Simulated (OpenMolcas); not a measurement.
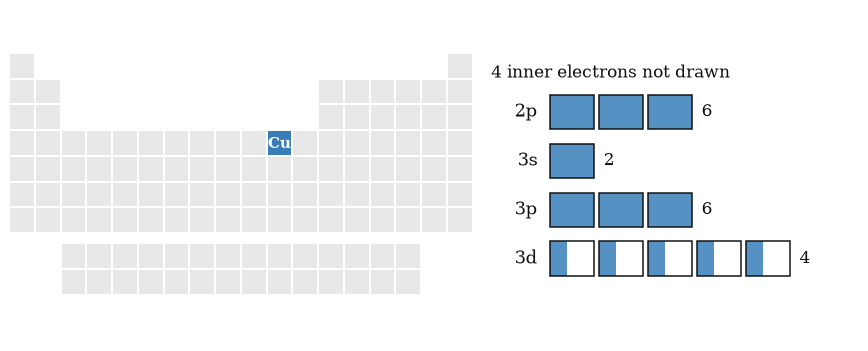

*Left, the place of copper in the periodic table; right, the outer shells of the leading configuration of the lowest level: a box for each of the 2l + 1 orbitals, shaded by the share of the shell that is filled, with the electron count at the right.*

**Run report: Cu⁷⁺, multiconfigurational calculation (part 1 of 2)**

Cu⁷⁺. Computed at this level: state-averaged CASSCF, active space 4 electrons in the shell 3d, basis ANO-L-VQZP, non-relativistic scalar Hamiltonian, spin-orbit coupling by RASSI with atomic mean-field integrals (OpenMolcas).

## The input
```
&GATEWAY
Coord
1

Cu 0.0 0.0 0.0
Basis=ANO-L-VQZP
Group=XYZ
NoMove
AngMom=0.0 0.0 0.0
AMFI
&SEWARD
&RASSCF
FileOrb=start.orb
Symmetry=1
Spin=5
nActEl=4 0 0
Inactive=3 6
Ras2=5 0
CIRoot=5 5 1
SDav=5
CIMx=300
Iter=120 100
PrWF=0.3
OrbListing=Nothing
MaxOrb=0
Atom
>>> COPY $Project.JobIph JOB001
&RASSCF
FileOrb=start.orb
Symmetry=1
Spin=3
nActEl=4 0 0
Inactive=3 6
Ras2=5 0
CIRoot=45 45 1
SDav=45
CIMx=300
Iter=120 100
PrWF=0.3
OrbListing=Nothing
MaxOrb=0
Atom
>>> COPY $Project.JobIph JOB002
&RASSCF
FileOrb=start.orb
Symmetry=1
Spin=1
nActEl=4 0 0
Inactive=3 6
Ras2=5 0
CIRoot=50 50 1
SDav=50
CIMx=300
Iter=120 100
PrWF=0.3
OrbListing=Nothing
MaxOrb=0
Atom
>>> COPY $Project.JobIph JOB003
&RASSI
NrOfJobIphs=3 5 30 22
1 2 3 4 5
1 2 3 4 5 6 7 8 9 10 11 12 13 14 15 16 17 18 19 20 21 22 23 24 25 26 27
28 29 30
1 2 3 4 5 6 7 8 9 10 11 12 13 14 15 16 17 18 19 20 21 22
IphNames
JOB001
JOB002
JOB003
EJob
SpinOrbit
DIPRint=1.0
SOCoupling=1000.0
Subsets=2
MEES
Property=10
'ANGMOM' 1 'ANGMOM' 2 'ANGMOM' 3 'MLTPL  1' 1 'MLTPL  1' 2 'MLTPL  1' 3
'AMFI' 1 'AMFI' 2 'AMFI' 3 'MLTPL  2' 6
SOProperty=3
'ANGMOM' 1 'ANGMOM' 2 'ANGMOM' 3
```

The file start.orb holds starting orbitals from an earlier step. A driver script formed the levels outside the program, from RASSI's spin-orbit matrix and the active-space energies, averaged over the components of each term or state.

Run as:
```bash
OMP_NUM_THREADS=1 MOLCAS_MEM=2252 MOLCAS_PROJECT=a pymolcas a.inp > a.log  # once for each step of the input, in one work folder
```

## Output (extracts)
```
--- SEWARD ---
Basis set label: CU.ANO-L...7S6P4D3F2G.

      Electronic valence basis set:
      ------------------
      Associated Effective Charge  29.000000 au
      Associated Actual Charge     29.000000 au
      Nuclear Model: Point charge

      Shell  nPrim  nBasis  Cartesian Spherical Contaminant
         s      21       7        X
         p      15       6        X
         d      10       4                 X
         f       6       3                 X
         g       4       2                 X
                  Atomic mean-field integrals
--- RASSCF ---
Wave function specifications:
      -----------------------------

      Number of closed shell electrons          18
      Number of electrons in active shells       4
      Max number of holes in RAS1 space          0
      Max nr of electrons in RAS3 space          0
      Number of inactive orbitals                9
      Number of active orbitals                  5
      Number of secondary orbitals              70
      Spin quantum number                      2.0
      State symmetry                             1
Orbital specifications:
      -----------------------

      Symmetry species                           1   2
                                                ag  au
      Frozen orbitals                            0   0
      Inactive orbitals                          3   6
      Active orbitals                            5   0
      RAS1 orbitals                              0   0
      RAS2 orbitals                              5   0
      RAS3 orbitals                              0   0
      Secondary orbitals                        37  33
      Deleted orbitals                           0   0
      Number of basis functions                 45  39
      Number of CSFs                             5
      Number of root(s) required                 5
      Iter CI   SX   CI       RASSCF       Energy    max ROT     max BLB   max BLB  Level Ln srch  Step   QN
          iter iter root      energy       change     param      element    value   shift minimum  type update
 Nr of preliminary CI iterations:   1
      Total energies have been shifted. Add                -1000.00 au
        1   1    8    0  -619.92749304    0.00E+00   2.71E-01*   6  12 2 -1.60E+00*  0.00   0.00    SX    NO
        2   1    8    0  -622.87361170   -2.95E+00* -7.86E-02    3  12 1  3.65E-01*  0.00   0.00    SX    NO
        3   1    8    0  -623.01232574   -1.39E-01*  6.17E-03    3  12 1  3.24E-02*  0.00   0.00    SX    NO
        4   1    7    0  -623.01322001   -8.94E-04* -1.40E-03    7  16 1  3.85E-03*  0.00   0.00    SX    NO
        5   1    6    0  -623.01324506   -2.50E-05*  2.38E-04    3  12 1  1.56E-03*  0.00   0.81    QN   YES
        6   1    5    0  -623.01324691   -1.85E-06* -2.18E-05    6  20 1 -8.89E-05   0.00   0.98    QN   YES
        7   1    5    0  -623.01324692   -8.85E-09  -2.83E-06    3  12 1  1.55E-05   0.00   0.86    QN   YES
      Convergence after  7 iterations
        8   1    5    0  -623.01324692   -3.03E-10  -2.83E-06    3  11 1 -1.21E-06   0.00   0.86    QN   YES
      Natural orbitals and occupation numbers for root  1
      sym 1:   1.000000  -0.000000   1.000000   1.000000   1.000000
      Natural orbitals and occupation numbers for root  2
      sym 1:   1.000000   1.000000   1.000000  -0.000000   1.000000
      Natural orbitals and occupation numbers for root  3
      sym 1:   0.000000   1.000000   1.000000   1.000000   1.000000
::    RASSCF root number  1 Total energy:  -1623.01324692
::    RASSCF root number  2 Total energy:  -1623.01324692
::    RASSCF root number  3 Total energy:  -1623.01324692
::    RASSCF root number  4 Total energy:  -1623.01324692
::    RASSCF root number  5 Total energy:  -1623.01324692
--- RASSCF ---
Wave function specifications:
      -----------------------------

      Number of closed shell electrons          18
      Number of electrons in active shells       4
      Max number of holes in RAS1 space          0
      Max nr of electrons in RAS3 space          0
      Number of inactive orbitals                9
      Number of active orbitals                  5
      Number of secondary orbitals              70
      Spin quantum number                      1.0
      State symmetry                             1
Orbital specifications:
      -----------------------

      Symmetry species                           1   2
                                                ag  au
      Frozen orbitals                            0   0
      Inactive orbitals                          3   6
      Active orbitals                            5   0
      RAS1 orbitals                              0   0
      RAS2 orbitals                              5   0
      RAS3 orbitals                              0   0
      Secondary orbitals                        37  33
      Deleted orbitals                           0   0
      Number of basis functions                 45  39
      Number of CSFs                            45
      Number of root(s) required                45
      Iter CI   SX   CI       RASSCF       Energy    max ROT     max BLB   max BLB  Level Ln srch  Step   QN
          iter iter root      energy       change     param      element    value   shift minimum  type update
 Nr of preliminary CI iterations:   1
      Total energies have been shifted. Add                -1000.00 au
        1   1    4    0  -622.76101301    0.00E+00   7.13E-03    6  15 1 -1.97E-02*  0.00   0.00    SX    NO
        2   1    7    0  -622.76187266   -8.60E-04* -1.16E-03    3  12 1 -8.86E-03*  0.00   0.00    SX    NO
        3   1    7    0  -622.76191773   -4.51E-05* -4.40E-04    3  12 1  2.35E-03*  0.00   0.00    SX    NO
        4   1    6    0  -622.76192266   -4.93E-06* -1.42E-04    3  12 1 -9.17E-04*  0.00   0.00    SX    NO
        5   1    6    0  -622.76192324   -5.86E-07*  3.71E-05    3  12 1  3.06E-04*  0.00   0.74    QN   YES
        6   1    3    0  -622.76192332   -7.98E-08*  1.08E-07    3  11 1  1.67E-06   0.00   1.00    QN   YES
        7   1    2    0  -622.76192332   -4.55E-12  -1.75E-08    3  11 1  1.95E-07   0.00   1.01    QN   YES
      Convergence after  7 iterations
        8   1    2    0  -622.76192332    1.36E-12  -1.75E-08    3  10 1 -4.63E-08   0.00   1.01    QN   YES
      Natural orbitals and occupation numbers for root  1
      sym 1:   0.519984   0.783757   0.668196   1.165192   0.862871
      Natural orbitals and occupation numbers for root  2
      sym 1:   1.080378   0.881573   0.418545   0.760564   0.858940
      Natural orbitals and occupation numbers for root  3
      sym 1:   0.472467   1.107720   0.931780   0.820185   0.667849
::    RASSCF root number  1 Total energy:  -1622.84868667
::    RASSCF root number  2 Total energy:  -1622.84868667
::    RASSCF root number  3 Total energy:  -1622.84868667
::    RASSCF root number  4 Total energy:  -1622.84868667
::    RASSCF root number  5 Total energy:  -1622.84868667
::    RASSCF root number  6 Total energy:  -1622.84868667
::    RASSCF root number  7 Total energy:  -1622.84868667
::    RASSCF root number  8 Total energy:  -1622.84868667
::    RASSCF root number  9 Total energy:  -1622.84868667
::    RASSCF root number 10 Total energy:  -1622.84868667
::    RASSCF root number 11 Total energy:  -1622.84868667
::    RASSCF root number 12 Total energy:  -1622.82915102
::    RASSCF root number 13 Total energy:  -1622.82915102
::    RASSCF root number 14 Total energy:  -1622.82915102
::    RASSCF root number 15 Total energy:  -1622.82415411
::    RASSCF root number 16 Total energy:  -1622.82415411
::    RASSCF root number 17 Total energy:  -1622.82415411
::    RASSCF root number 18 Total energy:  -1622.82415411
::    RASSCF root number 19 Total energy:  -1622.82415411
::    RASSCF root number 20 Total energy:  -1622.82415411
::    RASSCF root number 21 Total energy:  -1622.82415411
::    RASSCF root number 22 Total energy:  -1622.80619446
::    RASSCF root number 23 Total energy:  -1622.80619446
::    RASSCF root number 24 Total energy:  -1622.80619446
::    RASSCF root number 25 Total energy:  -1622.80619446
::    RASSCF root number 26 Total energy:  -1622.80619446
::    RASSCF root number 27 Total energy:  -1622.80619446
::    RASSCF root number 28 Total energy:  -1622.80619446
::    RASSCF root number 29 Total energy:  -1622.80619446
::    RASSCF root number 30 Total energy:  -1622.80619446
--- RASSCF ---
Wave function specifications:
      -----------------------------

      Number of closed shell electrons          18
      Number of electrons in active shells       4
      Max number of holes in RAS1 space          0
      Max nr of electrons in RAS3 space          0
      Number of inactive orbitals                9
      Number of active orbitals                  5
      Number of secondary orbitals              70
      Spin quantum number                      0.0
      State symmetry                             1
Orbital specifications:
      -----------------------

      Symmetry species                           1   2
                                                ag  au
      Frozen orbitals                            0   0
      Inactive orbitals                          3   6
      Active orbitals                            5   0
      RAS1 orbitals                              0   0
      RAS2 orbitals                              5   0
      RAS3 orbitals                              0   0
      Secondary orbitals                        37  33
      Deleted orbitals                           0   0
      Number of basis functions                 45  39
      Number of CSFs                            50
      Number of root(s) required                50
      Iter CI   SX   CI       RASSCF       Energy    max ROT     max BLB   max BLB  Level Ln srch  Step   QN
          iter iter root      energy       change     param      element    value   shift minimum  type update
 Nr of preliminary CI iterations:   1
      Total energies have been shifted. Add                -1000.00 au
        1   1    4    0  -622.63671888    0.00E+00   3.51E-03    4  13 1 -9.71E-03*  0.00   0.00    SX    NO
        2   1    7    0  -622.63693660   -2.18E-04*  5.47E-04    3  12 1 -4.44E-03*  0.00   0.00    SX    NO
        3   1    6    0  -622.63694781   -1.12E-05*  2.12E-04    3  12 1  1.19E-03*  0.00   0.00    SX    NO
        4   1    6    0  -622.63694906   -1.25E-06*  6.89E-05    3  12 1 -4.64E-04*  0.00   0.00    SX    NO
        5   1    6    0  -622.63694921   -1.51E-07* -1.82E-05    3  12 1  1.56E-04*  0.00   0.74    QN   YES
        6   1    2    0  -622.63694923   -2.09E-08*  4.97E-08    3  11 1  8.27E-07   0.00   1.00    QN   YES
        7   1    2    0  -622.63694923    6.82E-13   1.22E-08    3  10 1 -2.32E-07   0.00   0.09    QN   YES
      Convergence after  7 iterations
        8   1    2    0  -622.63694923    2.27E-13   1.22E-08    3  10 1 -5.49E-08   0.00   0.09    QN   YES
      Natural orbitals and occupation numbers for root  1
      sym 1:   1.052091   0.428113   1.093377   0.815920   0.610499
      Natural orbitals and occupation numbers for root  2
      sym 1:   0.905766   0.317984   1.013073   0.664518   1.098660
      Natural orbitals and occupation numbers for root  3
      sym 1:   1.073683   0.366025   0.592474   1.218444   0.749375
::    RASSCF root number  1 Total energy:  -1622.76663541
::    RASSCF root number  2 Total energy:  -1622.76663541
::    RASSCF root number  3 Total energy:  -1622.76663541
::    RASSCF root number  4 Total energy:  -1622.76663541
::    RASSCF root number  5 Total energy:  -1622.76663541
::    RASSCF root number  6 Total energy:  -1622.76663541
::    RASSCF root number  7 Total energy:  -1622.76663541
::    RASSCF root number  8 Total energy:  -1622.76663541
::    RASSCF root number  9 Total energy:  -1622.76663541
::    RASSCF root number 10 Total energy:  -1622.76663541
::    RASSCF root number 11 Total energy:  -1622.76663541
::    RASSCF root number 12 Total energy:  -1622.76663541
::    RASSCF root number 13 Total energy:  -1622.76663541
::    RASSCF root number 14 Total energy:  -1622.75276408
::    RASSCF root number 15 Total energy:  -1622.75276408
::    RASSCF root number 16 Total energy:  -1622.75276408
::    RASSCF root number 17 Total energy:  -1622.75276408
::    RASSCF root number 18 Total energy:  -1622.75276408
::    RASSCF root number 19 Total energy:  -1622.75276408
::    RASSCF root number 20 Total energy:  -1622.75276408
::    RASSCF root number 21 Total energy:  -1622.75276408
::    RASSCF root number 22 Total energy:  -1622.75276408
::    RASSCF root number 23 Total energy:  -1622.71001461
::    RASSCF root number 24 Total energy:  -1622.68960517
::    RASSCF root number 25 Total energy:  -1622.68960517
::    RASSCF root number 26 Total energy:  -1622.68960517
::    RASSCF root number 27 Total energy:  -1622.68960517
::    RASSCF root number 28 Total energy:  -1622.68960517
::    RASSCF root number 29 Total energy:  -1622.63959405
::    RASSCF root number 30 Total energy:  -1622.63959405
```

(Continued in part 2.) Outcome of the run: converged.

The OpenMolcas run behind this took 19 s of wall time on one thread of Intel Xeon 6975P-C (Granite Rapids). The host was shared with other jobs.
